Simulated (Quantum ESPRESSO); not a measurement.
# Angle-resolved view of monolayer GaS, part 7 of 8

How far below the vacuum do the levels of monolayer GaS lie, and where along the normal do they sit?

Quantum ESPRESSO 7.5; DFT, PBEsol, plane waves, ultrasoft GBRV pseudopotentials, scalar-relativistic (the session's first sound run).

So far. Step 2 (The crystal that the slab is cut from: self-consistent …): At this level the gap is 1.47 eV on the k-mesh of the self-consistent run, which can miss the band edges.

### 9. With spin–orbit coupling: self-consistent run

This step: DFT, PBEsol, plane waves, norm-conserving PseudoDojo pseudopotentials, with spin-orbit coupling (Quantum ESPRESSO 7.5).

Spin–orbit coupling splits and shifts levels of heavy atoms, so the bands are solved again with spinors.

The input, scf.in:

```
&control
  calculation = 'scf'
  prefix = 'pes'
  outdir = './tmp'
  pseudo_dir = './pp'
  tprnfor = .true.
/
&system
  ibrav = 0
  nat = 4
  ntyp = 2
  ecutwfc = 80.0
  ecutrho = 320.0
  occupations = 'smearing'
  nbnd = 54
  smearing = 'fd'
  degauss = 0.00147
  noncolin = .true.
  lspinorb = .true.
/
&electrons
  conv_thr = 2.4e-08
  mixing_beta = 0.3
  electron_maxstep = 120
  mixing_mode = 'local-TF'
/
ATOMIC_SPECIES
S 32.0600 S.upf
Ga 69.7230 Ga.upf
CELL_PARAMETERS angstrom
 3.584999900 0.000000000 0.000000000
 -1.792499950 3.104699540 0.000000000
 0.000000000 0.000000000 19.650001070
ATOMIC_POSITIONS crystal
S 0.666666670 0.333333330 0.616359100
Ga 0.333333330 0.666666670 0.561676100
Ga 0.333333330 0.666666670 0.438323900
S 0.666666670 0.333333330 0.383640900
K_POINTS automatic
12 12 1 0 0 0
```

Started as:

```
OMP_NUM_THREADS=1 mpirun -n 4 pw.x -nk 4 -in scf.in > scf.out
```

The log of the run:

```text
[banner, memory and clock lines left out]
Program PWSCF v.7.5 starts

          URL

     Message from routine setup:
     using ibrav=0 with symmetry is DISCOURAGED, use correct ibrav instead

     G-vector sticks info

     bravais-lattice index     =            0
     lattice parameter (alat)  =       6.7747  a.u.
     unit-cell volume          =    1475.9373 (a.u.)^3
     number of atoms/cell      =            4
     number of atomic types    =            2
     number of electrons       =        38.00
     number of Kohn-Sham states=           54
     kinetic-energy cutoff     =      80.0000  Ry
     charge density cutoff     =     320.0000  Ry
     scf convergence threshold =      2.4E-08
     mixing beta               =       0.3000
     number of iterations used =            8  local-TF  mixing
     Exchange-correlation= PBESOL
                           (   1   4  10   8   0   0   0)
     Non magnetic calculation with spin-orbit

     celldm(1)=   6.774668  celldm(2)=   0.000000  celldm(3)=   0.000000
     celldm(4)=   0.000000  celldm(5)=   0.000000  celldm(6)=   0.000000

     crystal axes: (cart. coord. in units of alat)
               a(1) = (   1.000000   0.000000   0.000000 )
               a(2) = (  -0.500000   0.866025   0.000000 )
               a(3) = (   0.000000   0.000000   5.481172 )

     reciprocal axes: (cart. coord. in units 2 pi/alat)
               b(1) = (  1.000000  0.577351 -0.000000 )
               b(2) = (  0.000000  1.154701  0.000000 )
               b(3) = (  0.000000 -0.000000  0.182443 )

     PseudoPot. # 1 for S  read from file:
     ./pp/S.upf
     Pseudo is Norm-conserving + core correction, Zval =  6.0
     Generated using ONCVPSP code by D. R. Hamann
     Using radial grid of 1146 points, 10 beta functions with:
                l(1) =   0
                l(2) =   0
                l(3) =   1
                l(4) =   1
                l(5) =   1
                l(6) =   1
                l(7) =   2
                l(8) =   2
                l(9) =   2
               l(10) =   2

     PseudoPot. # 2 for Ga read from file:
     ./pp/Ga.upf
     Pseudo is Norm-conserving + core correction, Zval = 13.0
     Generated using ONCVPSP code by D. R. Hamann
     Using radial grid of 1902 points, 10 beta functions with:
                l(1) =   0
                l(2) =   0
                l(3) =   1
                l(4) =   1
                l(5) =   1
                l(6) =   1
                l(7) =   2
                l(8) =   2
                l(9) =   2
               l(10) =   2

     atomic species   valence    mass     pseudopotential
     S                 6.00    32.06000     S ( 1.00)
     Ga               13.00    69.72300     Ga( 1.00)

     12 Sym. Ops. (no inversion) found

   Cartesian axes

     site n.     atom                  positions (alat units)
         1        S      tau(   1) = (   0.5000000   0.2886750   3.3783702  )
         2        Ga     tau(   2) = (  -0.0000000   0.5773500   3.0786433  )
         3        Ga     tau(   3) = (  -0.0000000   0.5773500   2.4025287  )
         4        S      tau(   4) = (   0.5000000   0.2886750   2.1028018  )

     number of k points=    19  Fermi-Dirac smearing, width (Ry)=  0.0015
                       cart. coord. in units 2pi/alat
        k(    1) = (   0.0000000   0.0000000   0.0000000), wk =   0.0069444
        k(    2) = (   0.0000000   0.0962251   0.0000000), wk =   0.0416667
        k(    3) = (   0.0000000   0.1924502   0.0000000), wk =   0.0416667
        k(    4) = (   0.0000000   0.2886753   0.0000000), wk =   0.0416667
        k(    5) = (   0.0000000   0.3849004   0.0000000), wk =   0.0416667
        k(    6) = (   0.0000000   0.4811254   0.0000000), wk =   0.0416667
        k(    7) = (   0.0000000  -0.5773505   0.0000000), wk =   0.0208333
        k(    8) = (   0.0833333   0.1443376   0.0000000), wk =   0.0416667
        k(    9) = (   0.0833333   0.2405627   0.0000000), wk =   0.0833333
        k(   10) = (   0.0833333   0.3367878   0.0000000), wk =   0.0833333
        k(   11) = (   0.0833333   0.4330129   0.0000000), wk =   0.0833333
        k(   12) = (   0.0833333   0.5292380   0.0000000), wk =   0.0833333
        k(   13) = (   0.1666667   0.2886753   0.0000000), wk =   0.0416667
        k(   14) = (   0.1666667   0.3849004   0.0000000), wk =   0.0833333
        k(   15) = (   0.1666667   0.4811254   0.0000000), wk =   0.0833333
        k(   16) = (   0.1666667   0.5773505   0.0000000), wk =   0.0416667
        k(   17) = (   0.2500000   0.4330129   0.0000000), wk =   0.0416667
        k(   18) = (   0.2500000   0.5292380   0.0000000), wk =   0.0833333
        k(   19) = (   0.3333333   0.5773505   0.0000000), wk =   0.0138889

     Dense  grid:   142741 G-vectors     FFT dimensions: (  40,  40, 216)

     Initial potential from superposition of free atoms

     starting charge      37.9950, renormalised to      38.0000

     negative rho (up, down):  1.126E-05 0.000E+00
     Starting wfcs are   52 randomized atomic wfcs +    2 random wfcs

     per-process dynamical memory:   361.0 Mb

     Self-consistent Calculation

     iteration #  1     ecut=    80.00 Ry     beta= 0.30
     Davidson diagonalization with overlap
     ethr =  1.00E-02,  avg # of iterations =  5.4

     Threshold (ethr) on eigenvalues was too large:
     Diagonalizing with lowered threshold

     Davidson diagonalization with overlap
     ethr =  3.28E-04,  avg # of iterations =  3.5

     total energy              =    -349.62894621 Ry
     estimated scf accuracy    <       0.12406848 Ry

     iteration #  2     ecut=    80.00 Ry     beta= 0.30
     Davidson diagonalization with overlap
     ethr =  3.26E-04,  avg # of iterations =  1.1

     total energy              =    -349.59980648 Ry
     estimated scf accuracy    <       0.06921962 Ry

     iteration #  3     ecut=    80.00 Ry     beta= 0.30
     Davidson diagonalization with overlap
     ethr =  1.82E-04,  avg # of iterations =  6.5

     total energy              =    -349.61024943 Ry
     estimated scf accuracy    <       0.00219243 Ry

     iteration #  4     ecut=    80.00 Ry     beta= 0.30
     Davidson diagonalization with overlap
     ethr =  5.77E-06,  avg # of iterations = 10.8

     total energy              =    -349.61051251 Ry
     estimated scf accuracy    <       0.00069443 Ry

     iteration #  5     ecut=    80.00 Ry     beta= 0.30
     Davidson diagonalization with overlap
     ethr =  1.83E-06,  avg # of iterations =  3.8

     total energy              =    -349.61050205 Ry
     estimated scf accuracy    <       0.00027972 Ry

     iteration #  6     ecut=    80.00 Ry     beta= 0.30
     Davidson diagonalization with overlap
     ethr =  7.36E-07,  avg # of iterations =  4.3

     total energy              =    -349.61044982 Ry
     estimated scf accuracy    <       0.00016802 Ry

     iteration #  7     ecut=    80.00 Ry     beta= 0.30
     Davidson diagonalization with overlap
     ethr =  4.42E-07,  avg # of iterations =  6.1

     total energy              =    -349.61046113 Ry
     estimated scf accuracy    <       0.00008060 Ry

     iteration #  8     ecut=    80.00 Ry     beta= 0.30
     Davidson diagonalization with overlap
     ethr =  2.12E-07,  avg # of iterations =  2.4

     total energy              =    -349.61046621 Ry
     estimated scf accuracy    <       0.00004595 Ry

     iteration #  9     ecut=    80.00 Ry     beta= 0.30
     Davidson diagonalization with overlap
     ethr =  1.21E-07,  avg # of iterations =  4.3

     negative rho (up, down):  1.484E-06 0.000E+00

     total energy              =    -349.61048741 Ry
     estimated scf accuracy    <       0.00002623 Ry

     iteration # 10     ecut=    80.00 Ry     beta= 0.30
     Davidson diagonalization with overlap
     ethr =  6.90E-08,  avg # of iterations =  6.4

     negative rho (up, down):  3.864E-06 0.000E+00

     total energy              =    -349.61049131 Ry
     estimated scf accuracy    <       0.00000256 Ry

     iteration # 11     ecut=    80.00 Ry     beta= 0.30
     Davidson diagonalization with overlap
     ethr =  6.73E-09,  avg # of iterations =  3.8

     negative rho (up, down):  1.810E-07 0.000E+00

     total energy              =    -349.61049280 Ry
     estimated scf accuracy    <       0.00000075 Ry

     iteration # 12     ecut=    80.00 Ry     beta= 0.30
     Davidson diagonalization with overlap
     ethr =  1.96E-09,  avg # of iterations =  5.2

     negative rho (up, down):  5.195E-08 0.000E+00

     total energy              =    -349.61049295 Ry
     estimated scf accuracy    <       0.00000017 Ry

     iteration # 13     ecut=    80.00 Ry     beta= 0.30
     Davidson diagonalization with overlap
     ethr =  4.50E-10,  avg # of iterations =  1.9

     negative rho (up, down):  1.086E-07 0.000E+00

     total energy              =    -349.61049305 Ry
     estimated scf accuracy    <       0.00000008 Ry

     iteration # 14     ecut=    80.00 Ry     beta= 0.30
     Davidson diagonalization with overlap
     ethr =  2.05E-10,  avg # of iterations =  3.0

     End of self-consistent calculation

          k = 0.0000 0.0000 0.0000 ( 17925 PWs)   bands (ev):

   -15.8288 -15.8288 -15.7634 -15.7634 -15.7505 -15.7505 -15.7456 -15.7456
   -15.3414 -15.3414 -15.3357 -15.3357 -15.3227 -15.3227 -15.2848 -15.2848
   -15.2585 -15.2585 -15.1669 -15.1669 -14.8286 -14.8286 -14.4823 -14.4823
    -7.4836  -7.4836  -4.6842  -4.6842  -2.3055  -2.3055  -2.2328  -2.2328
    -2.2010  -2.2010  -2.1271  -2.1271  -1.4819  -1.4819   1.1722   1.1722
     2.1568   2.1568   3.8209   3.8209   3.9562   3.9562   4.4826   4.4829
     4.5306   4.5306   5.0668   5.0668   5.1854   5.1854

          k = 0.0000 0.0962 0.0000 ( 17909 PWs)   bands (ev):

   -15.8383 -15.8383 -15.7692 -15.7692 -15.7625 -15.7625 -15.7354 -15.7354
   -15.3992 -15.3992 -15.3303 -15.3303 -15.3223 -15.3223 -15.2562 -15.2562
   -15.2509 -15.2509 -15.1659 -15.1659 -14.7274 -14.7274 -14.4010 -14.4010
    -7.4305  -7.4305  -4.6768  -4.6768  -2.7968  -2.7968  -2.6614  -2.6614
    -2.3832  -2.3832  -2.2637  -2.2637  -1.4112  -1.4112   1.5927   1.5927
     2.5471   2.5471   3.5460   3.5460   4.0388   4.0388   4.5573   4.5573
     4.5986   4.5990   4.9705   4.9705   5.3554   5.3554

          k = 0.0000 0.1925 0.0000 ( 17881 PWs)   bands (ev):

   -15.8619 -15.8619 -15.7888 -15.7888 -15.7701 -15.7701 -15.7329 -15.7329
   -15.4400 -15.4400 -15.3488 -15.3488 -15.3223 -15.3223 -15.2487 -15.2487
   -15.2233 -15.2233 -15.1566 -15.1566 -14.4574 -14.4574 -14.1695 -14.1695
    -7.3065  -7.3065  -4.8045  -4.8045  -3.7933  -3.7933  -3.4821  -3.4821
[...]
4.8835   4.8835   5.0773   5.0773   5.8991   5.8991

          k = 0.0000 0.2887 0.0000 ( 17821 PWs)   bands (ev):

[...]
5.3443   5.3444   5.3918   5.3918   6.3361   6.3361

          k = 0.0000 0.3849 0.0000 ( 17817 PWs)   bands (ev):

[...]
5.9438   5.9438   5.9546   5.9546   6.9255   6.9255

          k = 0.0000 0.4811 0.0000 ( 17820 PWs)   bands (ev):

[...]
6.3379   6.3379   6.8331   6.8331   7.1552   7.1552

          k = 0.0000-0.5774 0.0000 ( 17830 PWs)   bands (ev):

[...]
6.4619   6.4619   7.1692   7.1692   7.7668   7.7669

          k = 0.0833 0.1443 0.0000 ( 17883 PWs)   bands (ev):

[...]
4.8029   4.8085   5.0266   5.0434   5.5247   5.5301

          k = 0.0833 0.2406 0.0000 ( 17840 PWs)   bands (ev):

[...]
5.2321   5.2366   5.2471   5.2500   5.7099   5.7359

          k = 0.0833 0.3368 0.0000 ( 17839 PWs)   bands (ev):

[...]
5.5748   5.5806   5.8457   5.8480   6.4337   6.4528

          k = 0.0833 0.4330 0.0000 ( 17819 PWs)   bands (ev):

[...]
6.3402   6.3486   6.4188   6.4204   6.7913   6.8184

          k = 0.0833 0.5292 0.0000 ( 17816 PWs)   bands (ev):

[...]
6.6162   6.6231   6.6752   6.6969   7.4208   7.4219

          k = 0.1667 0.2887 0.0000 ( 17851 PWs)   bands (ev):

[...]
5.0302   5.0376   5.7209   5.7244   5.9782   5.9974

          k = 0.1667 0.3849 0.0000 ( 17836 PWs)   bands (ev):

[...]
5.6183   5.6507   6.3812   6.3874   6.6115   6.6193

          k = 0.1667 0.4811 0.0000 ( 17817 PWs)   bands (ev):

[...]
6.0412   6.0501   6.9054   6.9078   7.0441   7.0446

          k = 0.1667 0.5774 0.0000 ( 17806 PWs)   bands (ev):

[...]
5.9722   5.9908   6.9100   6.9110   8.0280   8.0415

          k = 0.2500 0.4330 0.0000 ( 17828 PWs)   bands (ev):

[...]
6.0646   6.1250   6.5122   6.5337   6.7989   6.8197

          k = 0.2500 0.5292 0.0000 ( 17824 PWs)   bands (ev):

[...]
-3.8761  -3.8621  -3.0260  -3.0122  -2.6311  -2.6186   1.4273   1.4458
     2.4881   2.5138   3.5385   3.5802   4.4777   4.5185   5.2947   5.3173
     6.1502   6.1579   7.1912   7.1925   7.3633   7.3922

          k = 0.3333 0.5774 0.0000 ( 17790 PWs)   bands (ev):

   -15.9550 -15.9252 -15.9018 -15.8751 -15.7823 -15.7437 -15.7182 -15.7159
   -15.5462 -15.4192 -15.4100 -15.3863 -15.3098 -15.2621 -15.2413 -15.2329
   -15.2262 -15.2098 -15.1067 -15.1017 -12.8022 -12.7885 -12.6866 -12.6805
    -8.0963  -8.0814  -7.2038  -7.1807  -5.6722  -5.6611  -5.2450  -5.2438
    -3.6539  -3.6328  -2.9721  -2.9576  -2.8075  -2.7880   1.2615   1.2805
     2.5777   2.6044   3.5864   3.6280   4.3765   4.4230   5.8958   5.9315
     6.7467   6.7685   7.3212   7.3422   7.3506   8.0931

     the Fermi energy is    -0.8749 ev

!    total energy              =    -349.61049306 Ry
     estimated scf accuracy    <          5.3E-09 Ry
     smearing contrib. (-TS)   =      -0.00000000 Ry
     internal energy E=F+TS    =    -349.61049306 Ry

     The total energy is F=E-TS. E is the sum of the following terms:
     one-electron contribution =   -1531.01524478 Ry
     hartree contribution      =     782.74890107 Ry
     xc contribution           =     -95.41665917 Ry
     ewald contribution        =     494.07250981 Ry

     convergence has been achieved in  14 iterations

     Forces acting on atoms (cartesian axes, Ry/au):

     atom    1 type  1   force =     0.00000000    0.00000000    0.00195266
     atom    2 type  2   force =     0.00000000    0.00000000    0.00211320
     atom    3 type  2   force =     0.00000000   -0.00000000   -0.00211320
     atom    4 type  1   force =     0.00000000    0.00000000   -0.00195266

     Total force =     0.004069     Total SCF correction =     0.000593
     SCF correction compared to forces is large: reduce conv_thr to get better values

     XML data file, charge density, pseudopotentials, collected wavefunctions

                                        0.00s GPU  (     457 calls)
```

The job ended after 3.3 min (4 MPI ranks of Intel Xeon 6975P-C (Granite Rapids), shared host).

This step gave:

```
free energy       : -4756.6931 eV
Fermi energy      : -0.8749 eV
gap on the k-mesh : 2.407 eV
```

### 10. With spin–orbit coupling: planar potential

pp.x writes the bare plus Hartree potential and average.x takes its planar mean, whose flat part in the vacuum is the vacuum level.

The input, pp.in:

```
&inputpp
  prefix = 'pes'
  outdir = './tmp'
  filplot = 'v.dat'
  plot_num = 11
/
```

The input, average.in:

```
1
v.dat
1.0
400
3
3.779
```

Started as:

```
OMP_NUM_THREADS=1 pp.x -in pp.in > pp.out
OMP_NUM_THREADS=1 average.x < average.in > average.out
```

The log of the run:

```text
[banner, memory and clock lines left out]
Program POST-PROC v.7.5 starts

          URL

     ./tmp/pes.save/

     IMPORTANT: XC functional enforced from input :
     Exchange-correlation= PBESOL
                           (   1   4  10   8   0   0   0)
     Any further DFT definition will be discarded
     Please, verify this is what you really want

     G-vector sticks info

     Calling punch_plot, plot_num =  11
     Writing data to file  v.dat
     Message from routine chdens:
     namelist plot not found or invalid, exiting
```

Elapsed: 2.8 s, on 1 MPI rank.

Numbers from this step:

```yaml
ionisation_potential_upper_face: 6.226 eV
upper_vacuum_level_less_the_lowest_empty_level_kohn_sham_affinity: 3.819 eV
ionisation_potential_lower_face: 6.226 eV
```

From the valence-band maximum. The planar mean, electrostatic potential by z:

```csv
z (Å),"planar mean, electrostatic potential (eV)"
0,6.23
2,6.23
4,6.23
6,5.88
8,-8.52
10,2.53
12,-10.9
14,6.11
16,6.23
18,6.23
```

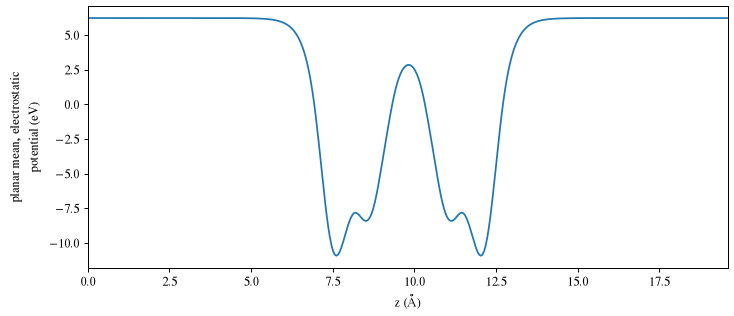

Planar mean, electrostatic potential against z.

[end of part 7 of 8]

[Logs are printed without paths, hosts, clocks, repeated set-up lines and the standing remarks that a program may print on its own settings, such as how far it seeks lower states.]

[Hosts, paths, dates, database ids (printed as entryN), source tags and the programs' standing remarks are cut or masked in the printed files.]

[Maps of the electrostatic potential energy from the unnamed code leave out the sawtooth potential of an applied field or a dipole correction, so their vacuum need not be flat; work functions include it.]
